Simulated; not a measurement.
**Run report: CrAuS₂, single-point calculation**

System: CrAuS₂ (R3m, 4 atoms in the cell).
Method: DFT PBE, scalar-relativistic, plane waves, PAW; levels and slopes on a dense k mesh at the converged density, spin-polarised.

The structure derives from an entry of the Crystallography Open Database. Figures and captions count atoms from 1; the log counts them from 0 in places.

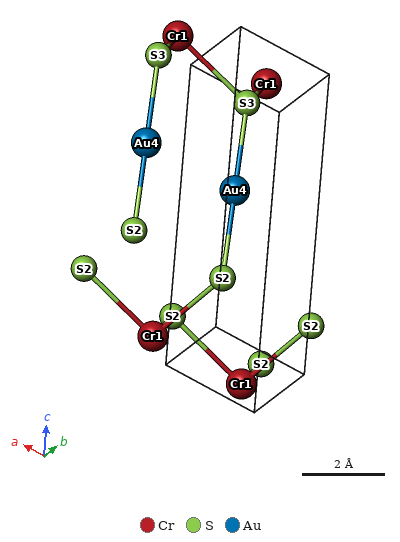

**Figure 1.** The structure (ball-and-stick view of the reduced cell, repeated 2 × 1 × 1, seen at an oblique angle; atoms are numbered from 1 in the order of the input).

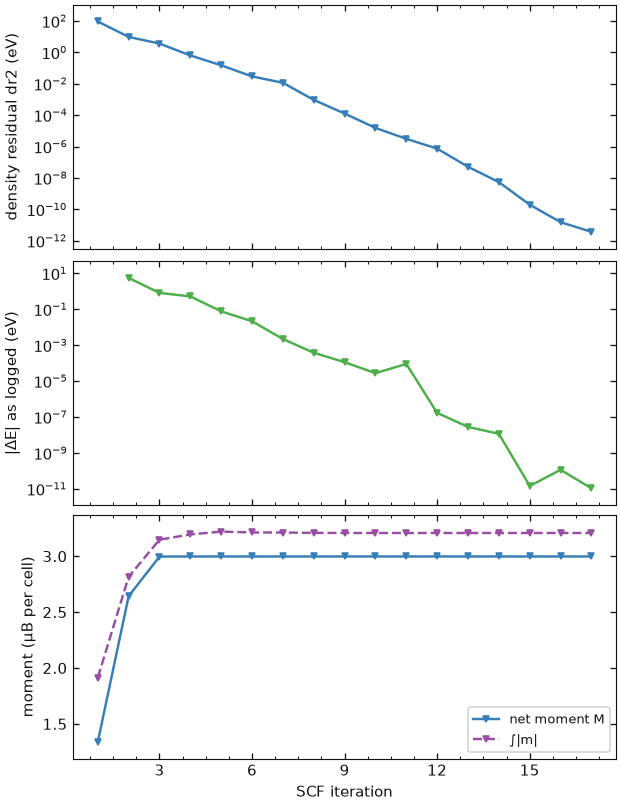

**Figure 2.** Convergence of the self-consistent field: density residual dr2, size of the energy change and magnetic moment against the SCF iteration. The residual falls at every step. The net moment goes from 1.3 to 3.0 μB per cell.

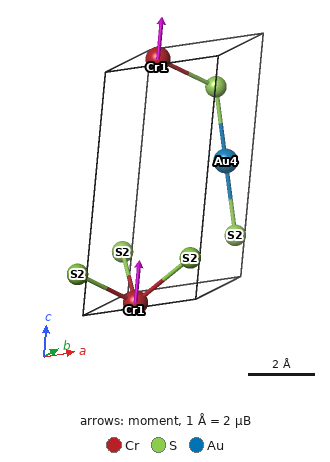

**Figure 3.** Magnetic moments of the sites as pink arrows (ball-and-stick view of the reduced cell, seen slightly off an axis; atoms are numbered from 1 in the order of the input); small moments hardly show. The run is collinear, so the axis drawn is arbitrary. Site moments: Cr1 (2.61 μB). They are counted near the atoms and needn't add up to the moment of the cell.

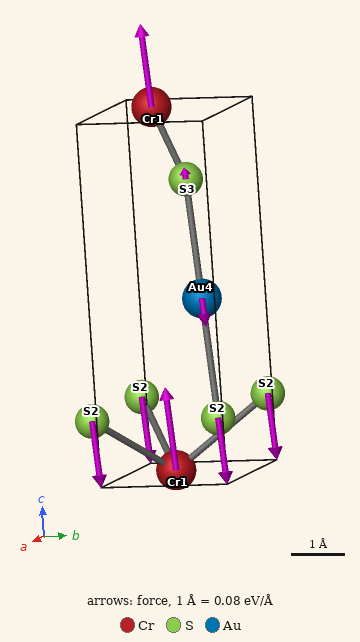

**Figure 4.** Forces on the atoms as pink arrows (ball-and-stick view of the reduced cell, seen slightly off an axis; atoms are numbered from 1 in the order of the input). The largest act on Cr1 (0.13 eV/Å); S2 (0.10 eV/Å); Au4 (0.04 eV/Å). The geometry is not a stationary point of this energy.

These pictures come from the run below.

### Input
```yaml
crystal:
  lattice:
    - [1.74115, 1.00525342, 7.15433333]
    - [-1.74115, 1.00525342, 7.15433333]
    - [0.0, -2.01050684, 7.15433333]
  atoms:
    - { symbol: Cr, position: [0.66673333, 0.66673333, 0.66673333], spin: 3.0 }
    - { symbol: S, position: [0.0597, 0.0597, 0.0597] }
    - { symbol: S, position: [0.2747, 0.2747, 0.2747] }
    - { symbol: Au, position: [0.1673, 0.1673, 0.1673] }
basis:
  ecutwfc: 420
kpoints:
  mp_grid: { grid: [18, 18, 18] }
hamiltonian:
  xc: pbe
  pseudopotentials: { kind: paw }
scf:
  occupations: { method: gaussian, width: 0.05 }
output:
  forces: true
  eigenvalues: true
  eigenstates:
    nscf_kmesh: { grid: [18, 18, 18] }
    top_band: c6
    de_dk: true
    localisation: true
  stress: true
  populations: true
checkpoint:
  write: ck
  compress: false
  write_wavefunctions: false
  write_every: 100000
magnetization:
  spin_polarized: true
```

Run as:
```bash
dft run input.yaml --threads 1 --pin off --max-ram 3072MiB --backend cpu --events-out ev --progress --plain --runs-dir out
```

### Log
```
basis.fft_grid_basis auto: the FFT boxes are laid along the combinations [[1, 0, -1], [0, 1, -1], [0, 0, 1]] of the cell's own vectors, 3.482, 3.482 and 7.431 Å long. The dense box has 24×24×50 points. Along the cell's own vectors, as sized, it would have 50×50×50, 4.34 times as many. Of the 6 symmetry operations that the crystal satisfies within crystal.symmetry.tolerance (time reversal apart; of a slab, those that keep its plane) the dense box along the cell's own vectors carries 6, and the one as laid loses 4 of those. basis.fft_grid_basis: typed keeps the cell's own vectors: state it where this run's energies or levels are differenced outside the engine with another run's, or held beside a run that keeps those vectors.
Engine: dft, aarch64-unknown-linux-gnu
Pseudopotentials: kind: paw
Pseudopotential: Cr, paw, valence charge 14, recommended cutoff 420 eV (normal), Cr.paw
Pseudopotential: S, paw, valence charge 6, recommended cutoff 420 eV (normal), S.paw
Pseudopotential: Au, paw, valence charge 19, recommended cutoff 420 eV (normal), Au.paw
Functional definition: PBE
  parameter kappa = 0.804
  parameter beta = 0.06672455060314922
  exchange = pbe_x(kappa = kappa, mu = beta*pi^2/3)
  correlation = pbe_c(beta = beta)
Crystal: 4 atoms, lattice volume = 75.133 Å³
Basis set: ecut = 420 eV, 1451 PW (Γ), FFT grids on a1−a3, a2−a3, a3, exchange–correlation on 48×48×100 points (8 copies of the dense FFT grid, shifted against one another)
Bands: 29, of which v1, the nominal top of the filled ones, is band 23 counted from 1 (22 counted from 0)
Symmetry: 6 space group operations
Space group: R3m (ITA 160), of the structure as read, at distance tolerance 4.2e-5 Å
Magnetic group: BNS 160.65 (UNI 1295), of the structure as read, at distance tolerance 4.2e-5 Å
k-points: 580 of 5832 (time reversal used)
Non-local potential: Cr, projectors of the file, l = 0: 3, l = 1: 2, l = 2: 3, l = 3: 1
Non-local potential: S, projectors of the file, l = 0: 2, l = 1: 2, l = 2: 2
Non-local potential: Au, projectors of the file, l = 0: 3, l = 1: 2, l = 2: 2, l = 3: 1
PAW form: soft (Blöchl's): semilocal exchange-correlation on the pseudo side does not see the compensation charge
PAW one-centre angular grid: Cr, 590 points (default); XC on 64 Gauss nodes
PAW one-centre angular grid: S, 110 points (default); XC on 64 Gauss nodes
PAW one-centre angular grid: Au, 590 points (default); XC on 64 Gauss nodes
Initial density: superposition of atomic densities (chi_scale 0.1, normalization cell, long waves kept (reshape's long-wave potential 0.32 eV rms))
Starting moments: Σ|m| = 3 μB on 1 of 4 sites
Initial wavefunctions: pseudopotential atomic-orbital guess
Functional: x = pbe(κ = 0.804, μ = 0.2195149727645171), c = pbe(β = 0.06672455060314922)
SCF iter   1: F=—  HF=-18340.337218 eV  |F-HF|=—  |Δ(HF+E_count)|=         —  Δρ=1.05e-1 (↑9.46e-2 ↓1.05e-1)  dr2=9.34e1  dr2_m=8.93e-1  M=1.341 μB ∫|m|=1.917 μB  β_m=0.30  ethr=3.10e-3  ⟨swp⟩=5.8  Hψ=142576  notcnv=0
Mixer restart at iter 1: flushing history
preconditioner: auto → Kerker (q_TF=auto, 2.505 Å⁻¹)  [metal: Δε(μ)=0.001 eV  Ē_g=7.787 eV  σ=0.050 eV  W_gap=0.01  n_scr=22 (ndim 8)  ℏωp=23.1 eV  f_vac=0.000  D(μ)=4.68/eV (n_scr^D=42)]
spin=Collinear: Kerker preconditioning applied to the charge; magnetization (m = ρ↑ − ρ↓) channel mixes plain (no charge-response kernel on spin).
SCF iter   2: F=—  HF=-18334.724801 eV  |F-HF|=—  |Δ(HF+E_count)|=    5.61e0  Δρ=3.32e-2 (↑2.82e-2 ↓3.32e-2)  dr2=9.73e0  dr2_m=1.20e-1  M=2.645 μB ∫|m|=2.818 μB  β_m=0.33  ethr=3.10e-3  ⟨swp⟩=3.1  Hψ=79380  notcnv=0  defer=1582
SCF iter   3: F=—  HF=-18333.899427 eV  |F-HF|=—  |Δ(HF+E_count)|=   8.25e-1  Δρ=2.64e-2 (↑2.06e-2 ↓2.64e-2)  dr2=3.66e0  dr2_m=2.18e-1  M=2.999 μB ∫|m|=3.150 μB  β_m=0.54  ethr=3.10e-3  ⟨swp⟩=2.4  Hψ=54431  notcnv=0  defer=1670
SCF iter   4: F=—  HF=-18333.375286 eV  |F-HF|=—  |Δ(HF+E_count)|=   5.24e-1  Δρ=8.53e-3 (↑8.53e-3 ↓6.88e-3)  dr2=6.42e-1  dr2_m=3.09e-3  M=3.000 μB ∫|m|=3.197 μB  β_m=0.52  ethr=3.10e-3  ⟨swp⟩=2.7  Hψ=53995  notcnv=0  defer=1670
SCF iter   5: F=—  HF=-18333.298102 eV  |F-HF|=—  |Δ(HF+E_count)|=   7.72e-2  Δρ=5.31e-3 (↑5.31e-3 ↓4.73e-3)  dr2=1.51e-1  dr2_m=8.70e-3  M=3.000 μB ∫|m|=3.222 μB  β_m=0.76  ethr=1.43e-3  ⟨swp⟩=2.2  Hψ=50872  notcnv=0  defer=1629
SCF iter   6: F=—  HF=-18333.276292 eV  |F-HF|=—  |Δ(HF+E_count)|=   2.18e-2  Δρ=2.80e-3 (↑2.80e-3 ↓2.18e-3)  dr2=2.96e-2  dr2_m=6.08e-4  M=3.000 μB ∫|m|=3.215 μB  β_m=0.72  ethr=3.35e-4  ⟨swp⟩=2.9  Hψ=51577  notcnv=0  defer=1629
SCF iter   7: F=—  HF=-18333.274066 eV  |F-HF|=—  |Δ(HF+E_count)|=   2.23e-3  Δρ=1.57e-3 (↑1.57e-3 ↓1.49e-3)  dr2=1.16e-2  dr2_m=1.15e-4  M=3.000 μB ∫|m|=3.214 μB  β_m=0.86  ethr=6.57e-5  ⟨swp⟩=1.1  Hψ=34592  notcnv=0  defer=1627
SCF iter   8: F=—  HF=-18333.273683 eV  |F-HF|=—  |Δ(HF+E_count)|=   3.83e-4  Δρ=4.78e-4 (↑3.75e-4 ↓4.78e-4)  dr2=9.46e-4  dr2_m=6.76e-5  M=3.000 μB ∫|m|=3.211 μB  β_m=0.93  ethr=2.58e-5  ⟨swp⟩=2.4  Hψ=51308  notcnv=0  defer=1622
SCF iter   9: F=—  HF=-18333.273569 eV  |F-HF|=—  |Δ(HF+E_count)|=   1.14e-4  Δρ=2.38e-4 (↑2.38e-4 ↓1.55e-4)  dr2=1.28e-4  dr2_m=1.54e-5  M=3.000 μB ∫|m|=3.210 μB  β_m=0.97  ethr=2.10e-6  ⟨swp⟩=1.3  Hψ=38559  notcnv=0  defer=1619
SCF iter  10: F=—  HF=-18333.273541 eV  |F-HF|=—  |Δ(HF+E_count)|=   2.80e-5  Δρ=6.35e-5 (↑6.35e-5 ↓5.74e-5)  dr2=1.55e-5  dr2_m=8.15e-8  M=3.000 μB ∫|m|=3.210 μB  β_m=0.98  ethr=2.85e-7  ⟨swp⟩=2.0  Hψ=46553  notcnv=0  defer=1619
SCF iter  11: F=—  HF=-18333.273632 eV  |F-HF|=—  |Δ(HF+E_count)|=   9.13e-5  Δρ=3.61e-5 (↑3.61e-5 ↓2.10e-5)  dr2=3.13e-6  dr2_m=5.22e-8  M=3.000 μB ∫|m|=3.210 μB  β_m=0.99  ethr=3.44e-8  ⟨swp⟩=2.3  Hψ=48180  notcnv=0  defer=1619
SCF iter  12: F=—  HF=-18333.273632 eV  |F-HF|=—  |Δ(HF+E_count)|=   1.72e-7  Δρ=2.05e-5 (↑2.05e-5 ↓1.01e-5)  dr2=7.44e-7  dr2_m=2.13e-8  M=3.000 μB ∫|m|=3.210 μB  β_m=0.88  ethr=6.95e-9  ⟨swp⟩=2.0  Hψ=53667  notcnv=0  defer=1619
SCF iter  13: F=—  HF=-18333.273632 eV  |F-HF|=—  |Δ(HF+E_count)|=   2.84e-8  Δρ=4.65e-6 (↑4.65e-6 ↓2.86e-6)  dr2=5.20e-8  dr2_m=7.20e-10  M=3.000 μB ∫|m|=3.210 μB  β_m=0.94  ethr=1.65e-9  ⟨swp⟩=2.4  Hψ=51934  notcnv=0  defer=1619
SCF iter  14: F=—  HF=-18333.273632 eV  |F-HF|=—  |Δ(HF+E_count)|=   1.17e-8  Δρ=1.53e-6 (↑1.53e-6 ↓8.22e-7)  dr2=5.48e-9  dr2_m=1.14e-10  M=3.000 μB ∫|m|=3.210 μB  β_m=0.86  ethr=1.15e-10  ⟨swp⟩=2.2  Hψ=47412  notcnv=0  defer=1619
SCF iter  15: F=—  HF=-18333.273632 eV  |F-HF|=—  |Δ(HF+E_count)|=  1.46e-11  Δρ=2.64e-7 (↑2.64e-7 ↓1.95e-7)  dr2=1.99e-10  dr2_m=3.07e-12  M=3.000 μB ∫|m|=3.210 μB  β_m=0.93  ethr=1.22e-11  ⟨swp⟩=2.6  Hψ=52120  notcnv=0  defer=1619
SCF iter  16: F=—  HF=-18333.273632 eV  |F-HF|=—  |Δ(HF+E_count)|=  1.16e-10  Δρ=6.30e-8 (↑6.30e-8 ↓5.24e-8)  dr2=1.53e-11  dr2_m=1.06e-13  M=3.000 μB ∫|m|=3.210 μB  β_m=0.96  ethr=1.00e-12  ⟨swp⟩=2.2  Hψ=44269  notcnv=0  defer=1619
SCF iter  17: F=-18333.273632 eV  HF=-18333.273632 eV  |F-HF|=0.00e0  |Δ(HF+E_count)|=  1.09e-11  Δρ=2.95e-8 (↑2.95e-8 ↓1.70e-8)  dr2=3.73e-12  dr2_m=4.41e-14  M=3.000 μB ∫|m|=3.210 μB  ethr=1.00e-12  ⟨swp⟩=10.9  Hψ=165293  notcnv=0
SCF 1 converged in 17 iterations: F = -18333.273632 eV  dr2 = 3.73e-12
  greatest PAW one-centre occupation: 1.000 electrons in one spin orbital (limit 2), on the Au atom at site 3 (counted from 0), in its partial waves of l = 0
NSCF: frozen V_eff on 580 k-points
SCF converged after 17 iterations
Magnetization: 3.0000 μB (24.0000 up, 21.0000 down)
Absolute magnetization: 3.2108 μB (∫|ρ↑−ρ↓|, with the PAW one-centre terms)
Spin contamination: 0.0483 ħ² per cell (⟨S²⟩ above its minimum at these occupations)
Per-site moments (μB) at R_I (Å): [(2.6083411616869863, 0.9787148548559812), (-0.024575230842259797, 0.95263525455615), (-0.026066642996552612, 0.9508645570569748), (0.005376774823693768, 0.9508645570569748)]
Free energy (F): -18333.273632 eV
Harris-Foulkes:  -18333.273632 eV  (|F-HF|=0.00e0)
Internal energy: -18333.273632 eV  (E = F + TS)
E sigma→0 (E₀):  -18333.273632 eV
Fermi energy:    10.533700 eV
--- Per-component energies (eV) ---
  E_band       = -613.908613
  E_kinetic    = 1162.616649
  E_local      = -4624.788447  (includes V_loc(G=0)·N_el)
  E_nonlocal   = 211.806704
  E_hartree    = 1938.808622
  E_xc         = -561.461329
  E_vxc        = -627.561290  (∫ρ·V_xc dr)
  E_paw        = -12104.510730  (= ΣΔE_a)
  E_vpaw       = -613.601203  (= ΣTr[D̂ρ^β])
  E_aug_tail   = 0.001780  (compensation charges beyond the density's cutoff)
  E_ewald      = -4355.746881
  E_smearing   = -0.000000  (= −TS)
  E_closure    = 0.000000  (closes the sum)
  Σ components = -18333.273632   (vs F -18333.273632, Δ=0.00e0)
--- Forces (eV/Å), atoms counted from 1 ---
  atom   1  Cr    -0.00000000    -0.00000000     0.12877302
  atom   2  S      0.00000000    -0.00000000    -0.10322018
  atom   3  S     -0.00000000     0.00000000     0.01843157
  atom   4  Au     0.00000000     0.00000000    -0.04398389
  max |Σ_I F_I| component: 5.29e-7 eV/Å
--- Stress (GPa, compression-positive) ---
        2.610021      -0.000000      -0.000000
       -0.000000       2.610021       0.000000
       -0.000000       0.000000       1.566440
  P = ⅓ Tr σ = 2.2622 GPa (22.622 kbar)
--- Band table (eV; the first three rows and the last of 1160) ---
  k-point 0 ↑: bands = ["-94.4607", "-62.3731", "-46.2482", "-45.7447", "-45.7447", "-33.7422", "-33.7172", "-33.7172", "-4.2301", "-2.5168", "2.7583", "5.8397", "6.1275", "6.1275", "7.2374", "7.2374", "7.4162", "7.4162", "8.0724", "8.6289", "8.9618", "8.9618", "9.5949", "9.5949", "13.0686", "13.0686", "13.1207", "15.4617", "17.9172"]
  k-point 1 ↑: bands = ["-94.4607", "-62.3730", "-46.2481", "-45.7451", "-45.7448", "-33.7421", "-33.7182", "-33.7175", "-4.1982", "-2.5074", "2.7879", "5.8785", "6.0426", "6.1340", "7.2250", "7.2598", "7.3708", "7.4210", "8.1504", "8.6333", "8.8321", "8.8381", "9.5944", "9.7017", "12.8949", "13.0183", "13.1631", "15.6957", "18.0227"]
  k-point 2 ↑: bands = ["-94.4606", "-62.3728", "-46.2480", "-45.7463", "-45.7451", "-33.7417", "-33.7208", "-33.7181", "-4.1042", "-2.4805", "2.8740", "5.8273", "5.9897", "6.1520", "7.1898", "7.2707", "7.3237", "7.4336", "8.2549", "8.4243", "8.6030", "8.7619", "9.6005", "9.8866", "12.5310", "12.8884", "13.2619", "16.2022", "18.0508"]
  k-point 579 ↓: bands = ["-94.4615", "-59.4903", "-46.2485", "-45.7462", "-45.7462", "-30.9665", "-30.8504", "-30.8504", "-3.9026", "-2.9870", "4.9378", "5.0747", "5.9457", "6.7448", "6.7448", "7.2360", "7.2360", "7.2530", "7.2530", "10.2714", "10.2714", "11.5423", "11.5423", "12.2335", "13.6985", "13.6985", "13.7622", "16.5950", "17.1571"]
--- Löwdin populations: 4 sites ---
  site symbol       q [e]    m [muB]
     0     Cr     13.3392     2.9884
     1      S      6.3651    -0.0360
     2      S      6.3575    -0.0402
     3     Au     18.6919     0.0404
  spilling = 0.005475 (of n_electrons = 45.000000)
--- Fermi surface from the table of eigenstates not read: on its mesh, or on one of the eight of every second point, the electrons fill whole bands (an insulator's do; a metal wants a denser output.eigenstates.nscf_kmesh) ---
```

### Summary

```json
{"quantity": "outcome", "value": "converged"}
{"quantity": "space group (tolerance 0.01 Å)", "value": "R3m (160)"}
{"quantity": "electrons treated", "value": "45"}
{"quantity": "free energy", "value": "−18333.2736 eV"}
{"quantity": "Fermi energy", "value": "10.534 eV"}
{"quantity": "band gap", "value": "0.33 eV"}
{"quantity": "net moment of the cell", "value": "3.00 μB"}
{"quantity": "integrated absolute moment", "value": "3.21 μB"}
{"quantity": "pressure", "value": "2.26 GPa"}
{"quantity": "largest force (length of the vector)", "value": "0.129 eV/Å"}
{"quantity": "hardware", "value": "1 thread of Arm Neoverse V1, 112 GiB of memory available, shared host"}
{"quantity": "wall time", "value": "12 min"}
{"quantity": "peak memory", "value": "1.8 GiB"}
```

### Remarks

Spin–orbit coupling is left out, which matters for Au.
